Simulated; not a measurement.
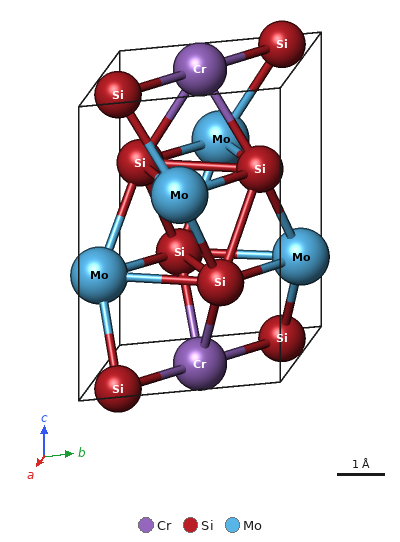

**Figure 1.** The input geometry (ball-and-stick view of the cell of the calculation, seen at an oblique angle). Near neighbours in the crystal (not all of them lie inside the picture): Cr has 10 Si at 2.50 to 2.68 Å; Si has 3 Cr at 2.61 to 2.68 Å, 2 Mo at 2.54 Å and 5 Si at 2.51 to 2.66 Å; Si has 1 Cr at 2.50 Å, 4 Mo at 2.60 to 2.64 Å and 5 Si at 2.51 to 2.68 Å; Mo has 10 Si at 2.54 to 2.64 Å.

**CrMo2Si6: single-point calculation**

CrMo2Si6 (9 atoms in the cell), computed with DFT, RPBE, plane waves, PAW, Ueff = 2 eV on Mo d, no spin polarisation.

The structure was made by a generator, so it may or may not be a known phase.

Input file:
```yaml
crystal:
  lattice:
    - [2.2692678463, -3.965880931, 0.0]
    - [2.2692678463, 3.965880931, 0.0]
    - [0.0, 0.0, 6.5242794924]
  atoms:
    - { symbol: Cr, position: [0.5, 0.5, 0.0] }
    - { symbol: Si, position: [0.162195022, 0.837804978, 0.0] }
    - { symbol: Si, position: [0.3310382281, 0.169387643, 0.6722494322] }
    - { symbol: Si, position: [0.830612357, 0.6689617719, 0.3277505678] }
    - { symbol: Si, position: [0.837804978, 0.162195022, 0.0] }
    - { symbol: Si, position: [0.6689617719, 0.830612357, 0.6722494322] }
    - { symbol: Si, position: [0.169387643, 0.3310382281, 0.3277505678] }
    - { symbol: Mo, position: [0.5, 0.0, 0.3317335598] }
    - { symbol: Mo, position: [0.0, 0.5, 0.6682664402] }
kpoints:
  mp_grid: { grid: [10, 10, 6] }
hamiltonian:
  xc: rpbe
  hubbard: { sites: [{ species: Mo, l: d, u_eff: 2.0 }], double_counting: fll }
scf:
  occupations: { method: gaussian, width: 0.01 }
output:
  forces: true
  eigenvalues: true
  stress: true
```

Run on 4 threads of Arm Neoverse V1, 24 GiB of memory available, shared host.

Run as:
```bash
dft run input.yaml --threads 4 --pin off --max-ram 8192MiB --backend cpu --events-out ev --progress --plain --runs-dir out
```

Log:
```
Cr: projections on atomic orbitals take those of the free atom [Ne] 3s2 3p6 3d5 4s1, of charge +0.00 (hamiltonian.pseudopotentials.projection_atoms); the dataset's partial waves leave at most 7.0e-7 of an orbital's norm unspanned inside its sphere
Si: projections on atomic orbitals take those of the free atom [Ne] 3s2 3p2, of charge +0.00 (hamiltonian.pseudopotentials.projection_atoms); the dataset's partial waves leave at most 6.1e-8 of an orbital's norm unspanned inside its sphere
Mo: projections on atomic orbitals take those of the free atom [Ar 3d10] 4s2 4p6 4d5 5s1, of charge +0.00 (hamiltonian.pseudopotentials.projection_atoms); the dataset's partial waves leave at most 6.0e-6 of an orbital's norm unspanned inside its sphere
Engine: dft, aarch64-unknown-linux-gnu
Pseudopotentials: kind: paw
Pseudopotential: Cr, paw, valence charge 14, recommended cutoff 420 eV (normal), Cr.paw
Pseudopotential: Si, paw, valence charge 4, recommended cutoff 420 eV (normal), Si.paw
Pseudopotential: Mo, paw, valence charge 14, recommended cutoff 420 eV (normal), Mo.paw
Functional definition: RPBE
  parameter kappa = 0.804
  parameter beta = 0.06672455060314922
  exchange = rpbe_x(kappa = kappa, mu = beta*pi^2/3)
  correlation = pbe_c(beta = beta)
Crystal: 9 atoms, lattice volume = 117.432 Å³
Basis set: ecut = 420 eV, 2299 PW (Γ), exchange–correlation on 64×64×90 points (8 copies of the dense FFT grid, shifted against one another)
Bands: 42, of which v1, the nominal top of the filled ones, is band 33 counted from 1 (32 counted from 0)
Symmetry: 4 space group operations
Space group: C222 (ITA 21), of the structure as read, at distance tolerance 4.9e-5 Å
k-points: 124 of 600 (time reversal used)
Non-local potential: Cr, projectors of the file, l = 0: 3, l = 1: 2, l = 2: 3, l = 3: 1
Non-local potential: Si, projectors of the file, l = 0: 2, l = 1: 2, l = 2: 2
Non-local potential: Mo, projectors of the file, l = 0: 3, l = 1: 2, l = 2: 2, l = 3: 1
PAW form: soft (Blöchl's): semilocal exchange-correlation on the pseudo side does not see the compensation charge
PAW frozen core: Cr, regenerated for the run's functional, and the local potential with it (the file was generated under x = pbe(κ = 0.804, μ = 0.2195149727645171), c = pbe(β = 0.06672455060314922))
PAW frozen core: Si, regenerated for the run's functional, and the local potential with it (the file was generated under x = pbe(κ = 0.804, μ = 0.2195149727645171), c = pbe(β = 0.06672455060314922))
PAW frozen core: Mo, regenerated for the run's functional, and the local potential with it (the file was generated under x = pbe(κ = 0.804, μ = 0.2195149727645171), c = pbe(β = 0.06672455060314922))
PAW one-centre angular grid: Cr, 590 points (default); XC on 64 Gauss nodes
PAW one-centre angular grid: Si, 110 points (default); XC on 64 Gauss nodes
PAW one-centre angular grid: Mo, 590 points (default); XC on 64 Gauss nodes
Initial density: superposition of atomic densities (chi_scale 0.1, normalization cell, long waves of neutral atoms under a Hubbard term (reshape's long-wave potential 0.05 eV rms, cloud 2.93 Å wide))
Initial wavefunctions: pseudopotential atomic-orbital guess
Functional: x = rpbe, c = pbe(β = 0.06672455060314922)
SCF iter   1: F=—  HF=-17144.493589 eV  |F-HF|=—  |Δ(HF+E_count)|=         —  Δρ=9.96e-2  dr2=2.49e1  ethr=3.10e-3  ⟨swp⟩=6.9  Hψ=22345  notcnv=0
preconditioner: auto → Resta (q_TF=auto, 2.478 Å⁻¹)  ε∞=10.3  [insulator: Δε(μ)=0.086 eV  Ē_g=7.277 eV  σ=0.010 eV  W_gap=0.75  n_scr=22 (ndim 8)  ℏωp=22.2 eV  f_vac=0.000  D(μ)=0.60/eV (n_scr^D=0)  ε∞_Penn≈10.3]
SCF iter   2: F=—  HF=-17140.708480 eV  |F-HF|=—  |Δ(HF+E_count)|=    3.79e0  Δρ=7.11e-2  dr2=7.77e0  ethr=3.10e-3  ⟨swp⟩=3.4  Hψ=12189  notcnv=0  defer=371
SCF iter   3: F=—  HF=-17141.646333 eV  |F-HF|=—  |Δ(HF+E_count)|=   9.38e-1  Δρ=1.17e-1  dr2=2.45e1  ethr=3.10e-3  ⟨swp⟩=3.3  Hψ=13808  notcnv=0  defer=381  recentre
SCF iter   4: F=—  HF=-17140.355896 eV  |F-HF|=—  |Δ(HF+E_count)|=    1.29e0  Δρ=2.92e-2  dr2=1.10e0  ethr=3.10e-3  ⟨swp⟩=3.1  Hψ=11135  notcnv=0  defer=364
SCF iter   5: F=—  HF=-17140.336256 eV  |F-HF|=—  |Δ(HF+E_count)|=   1.96e-2  Δρ=2.03e-2  dr2=7.16e-1  ethr=1.66e-3  ⟨swp⟩=2.5  Hψ=8277  notcnv=0  defer=365
SCF iter   6: F=—  HF=-17140.298951 eV  |F-HF|=—  |Δ(HF+E_count)|=   3.73e-2  Δρ=3.89e-3  dr2=2.75e-2  ethr=1.08e-3  ⟨swp⟩=2.0  Hψ=5988  notcnv=0  defer=370
SCF iter   7: F=—  HF=-17140.297877 eV  |F-HF|=—  |Δ(HF+E_count)|=   1.07e-3  Δρ=5.67e-4  dr2=6.68e-4  ethr=4.17e-5  ⟨swp⟩=2.1  Hψ=5915  notcnv=0  defer=372
SCF iter   8: F=—  HF=-17140.297887 eV  |F-HF|=—  |Δ(HF+E_count)|=   9.66e-6  Δρ=1.04e-4  dr2=2.32e-5  ethr=1.01e-6  ⟨swp⟩=1.7  Hψ=5102  notcnv=0  defer=372
SCF iter   9: F=—  HF=-17140.297885 eV  |F-HF|=—  |Δ(HF+E_count)|=   1.98e-6  Δρ=1.74e-5  dr2=2.76e-7  ethr=3.52e-8  ⟨swp⟩=2.3  Hψ=6895  notcnv=0  defer=372
SCF iter  10: F=—  HF=-17140.297885 eV  |F-HF|=—  |Δ(HF+E_count)|=   1.95e-8  Δρ=1.31e-5  dr2=2.77e-7  ethr=1.52e-10  ⟨swp⟩=12.2  Hψ=24095  notcnv=0
SCF iter  11: F=-17140.297885 eV  HF=-17140.297885 eV  |F-HF|=3.51e-9  |Δ(HF+E_count)|=   1.53e-8  Δρ=1.62e-6  dr2=3.92e-9  ethr=1.52e-10  ⟨swp⟩=2.4  Hψ=14907  notcnv=0
SCF 1 converged in 11 iterations: F = -17140.297885 eV  dr2 = 3.92e-9
  greatest PAW one-centre occupation: 1.000 electrons in one spin orbital (limit 2), on the Cr atom at site 0 (counted from 0), in its partial waves of l = 0
```

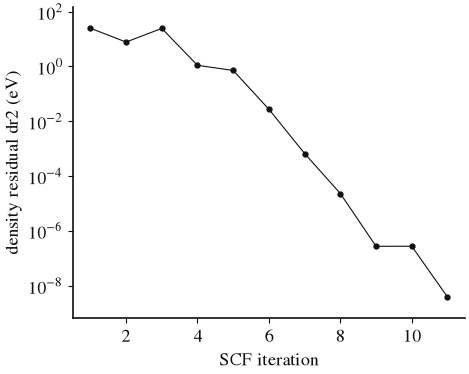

**Figure 2.** Convergence of the self-consistent field: density residual dr2 against the SCF iteration. The residual comes down, with one marked jump up, by a factor of about 3, at step 3.

```
SCF converged after 11 iterations
Free energy (F): -17140.297885 eV
Harris-Foulkes:  -17140.297885 eV  (|F-HF|=3.51e-9)
Internal energy: -17140.297885 eV  (E = F + TS)
E sigma→0 (E₀):  -17140.297885 eV
Fermi energy:    16.077476 eV
--- Per-component energies (eV) ---
  E_band       = -226.240043
  E_kinetic    = 1496.475956
  E_local      = -4075.144446  (includes V_loc(G=0)·N_el)
  E_nonlocal   = 508.258281
  E_hartree    = 1660.364976
  E_xc         = -851.910242
  E_vxc        = -934.147928  (∫ρ·V_xc dr)
  E_hubbard    = 4.823161  (on-site DFT+U / exact-exchange correction)
  E_vhub       = -1.912581  (the Hubbard potential's part of the band-sum identity)
  E_paw        = -10710.766611  (= ΣΔE_a)
  E_vpaw       = -540.504299  (= ΣTr[D̂ρ^β])
  E_aug_tail   = 0.000492  (compensation charges beyond the density's cutoff)
  E_ewald      = -5172.022611
  E_core_change = -0.376841  (= ΣΔE_core)
  E_smearing   = -0.000000  (= −TS)
  E_closure    = 0.000000  (closes the sum)
  Σ components = -17140.297885   (vs F -17140.297885, Δ=0.00e0)
--- Forces (eV/Å), atoms counted from 1 ---
  atom   1  Cr     0.00000000     0.00000000     0.00000000
  atom   2  Si     0.00000000    -0.00549022     0.00000000
  atom   3  Si    -0.01834477     0.00217547    -0.02711721
  atom   4  Si     0.01834477     0.00217547     0.02711721
  atom   5  Si     0.00000000     0.00549022     0.00000000
  atom   6  Si     0.01834477    -0.00217547    -0.02711721
  atom   7  Si    -0.01834477    -0.00217547     0.02711721
  atom   8  Mo     0.00000000     0.00000000    -0.02202397
  atom   9  Mo     0.00000000     0.00000000     0.02202397
  max |Σ_I F_I| component: 6.94e-18 eV/Å
--- Stress (GPa, compression-positive) ---
        2.330435       0.000000       0.000000
        0.000000       2.238958       0.000000
        0.000000       0.000000       2.455383
  P = ⅓ Tr σ = 2.3416 GPa (23.416 kbar)
--- Band table (eV; the first three rows and the last of 124) ---
  k-point 0: bands = ["-55.8786", "-44.8603", "-44.8389", "-27.2543", "-27.1812", "-27.1625", "-19.1264", "-19.1063", "-19.0713", "-19.0503", "-19.0048", "-18.9718", "1.9838", "4.9492", "5.3092", "8.9822", "9.5822", "9.7129", "10.1468", "10.2165", "11.0375", "11.1769", "11.5744", "11.9475", "12.4179", "12.6880", "12.7618", "12.9056", "13.2647", "13.5655", "13.6552", "13.9440", "15.2676", "17.4485", "17.5525", "17.6227", "18.0775", "18.2723", "18.7807", "18.9458", "18.9547", "19.0309"]
  k-point 1: bands = ["-55.8786", "-44.8603", "-44.8389", "-27.2543", "-27.1812", "-27.1625", "-19.1256", "-19.1061", "-19.0713", "-19.0503", "-19.0057", "-18.9719", "2.0848", "4.2656", "6.0162", "9.0564", "9.5019", "9.9093", "9.9206", "10.4956", "10.5630", "11.1235", "11.1489", "11.6862", "12.7240", "12.8222", "12.9177", "13.1082", "13.3932", "13.5666", "13.7202", "13.9880", "15.4464", "17.4615", "17.6194", "17.6378", "17.9556", "18.1919", "18.5358", "18.7125", "18.9345", "19.1296"]
  k-point 2: bands = ["-55.8786", "-44.8602", "-44.8389", "-27.2543", "-27.1812", "-27.1625", "-19.1238", "-19.1057", "-19.0714", "-19.0505", "-19.0076", "-18.9721", "2.3825", "3.5090", "6.8202", "9.1945", "9.3317", "9.7220", "9.7320", "10.5515", "10.6703", "10.7443", "11.1303", "11.2321", "12.6344", "12.9511", "12.9511", "13.0772", "13.5154", "13.7400", "14.0881", "14.5179", "15.6568", "17.4588", "17.5315", "17.7246", "17.8105", "18.1305", "18.5811", "18.7405", "18.9111", "18.9535"]
  k-point 123: bands = ["-55.8787", "-44.8598", "-44.8388", "-27.2546", "-27.1825", "-27.1625", "-19.1210", "-19.1119", "-19.0852", "-19.0557", "-19.0082", "-18.9744", "4.6004", "4.8042", "4.9718", "5.9898", "7.8087", "9.1621", "9.6582", "10.0783", "10.4950", "11.4650", "11.9701", "12.6113", "12.7226", "12.8671", "13.1489", "13.7771", "13.7998", "13.9289", "14.0181", "14.9116", "15.9708", "16.4226", "16.8595", "16.8868", "17.2601", "17.5855", "18.4239", "18.7856", "18.9419", "19.4749"]
Occupation matrices written to [file]
```

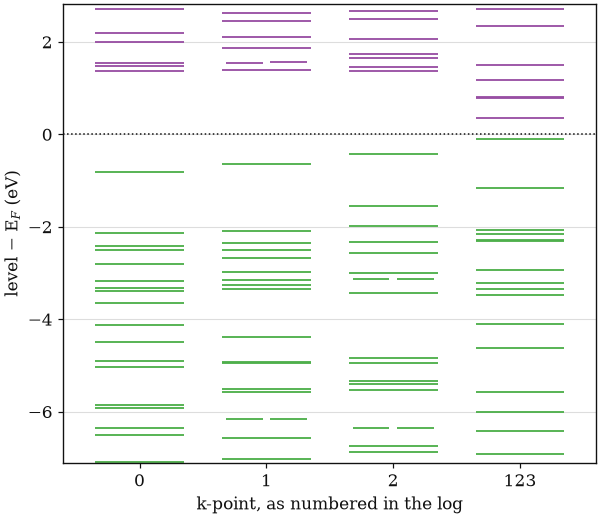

**Figure 3.** Kohn–Sham levels near the Fermi level (dotted) at the few k-points that the log prints; levels within 0.02 eV of each other stand side by side. Among these points the highest filled and lowest empty levels are 0.45 eV apart; the gap on the full mesh, 0.21 eV, has an edge at a point that isn't printed.

Results in brief:

| quantity | value |
| --- | --- |
| outcome | converged |
| space group (tolerance 0.01 Å) | C222 (21) |
| electrons treated | 66 |
| free energy | −17140.2979 eV |
| Fermi energy | 16.077 eV |
| gap on the k-point mesh | 0.21 eV |
| pressure | 2.34 GPa |
| largest force (length of the vector) | 0.033 eV/Å |
| wall time | 28 s (CPU time 1.9 min) |
| peak memory | 1.1 GiB |

Notes:

Settings chosen away from the usual ones: hamiltonian.hubbard set to {"sites": [{"species": "Mo", "l": "d", "u_eff": 2.0}], "double_counting": "fll"}; hamiltonian.xc set to rpbe (from pbe); basis.ecutwfc removed. The run has no spin polarisation, so a magnetic state may lie lower.
